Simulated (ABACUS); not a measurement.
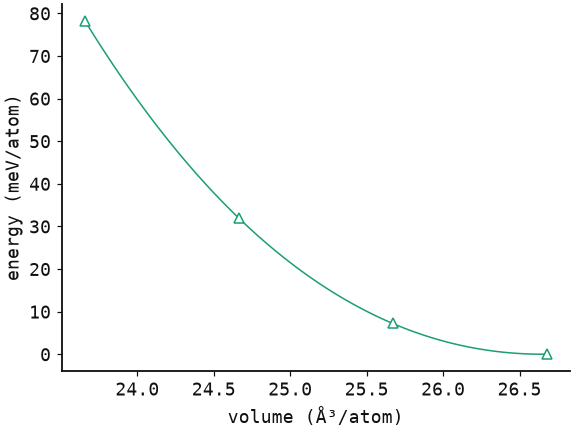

The figure shows the energy against volume.

Calculation (ABACUS 3.10.1): DFT in plane waves or numerical atomic orbitals with pseudopotentials, spinors without magnetism; energies at scaled volumes of the given cell, shape and fractions fixed, counted from the fit's minimum, third-order Birch-Murnaghan fit. Level: PBE, spin-orbit coupling, no spin polarisation.

Q: For which of these solids was it computed?
A. HPbNO₄, P1 (No. 1)
B. InP, F-43m (No. 216)
C. Ta₃AsAu₂O₁₃, R3m (No. 160)

A: B, InP: energy from 0.01 meV/atom to 78.23 meV/atom, V0 26.65 Å³/atom, B0 60.1 GPa. The others give: Ta₃AsAu₂O₁₃, energy from 0.62 meV/atom to 36.25 meV/atom, V0 20.97 Å³/atom, B0 101 GPa; HPbNO₄, energy from 1.31 meV/atom to 42.11 meV/atom, V0 14.6 Å³/atom, B0 85.3 GPa.

For HPbNO₄, limits of the calculation: home made orbitals; shape and atomic fractions are frozen while scaling, which makes layered, chain and framework solids too stiff.

For InP, limits of the calculation: the fit and the printed pressures don't fully agree, or the minimum lies near the end of the range; home made orbitals.

For Ta₃AsAu₂O₁₃, limits of the calculation: home made orbitals; shape and atomic fractions are frozen while scaling, which makes layered, chain and framework solids too stiff.

Run times: 13 of the runs behind this (PBE equation of state with spin-orbit coupling; inputs of 2 to 19 atoms) took 20 s to 2.6 min of wall time each (median 31 s), on 4 to 8 MPI ranks of Intel Xeon 6975P-C (Granite Rapids) or Intel Xeon Platinum 8488C (Sapphire Rapids). The hosts were shared with other jobs.
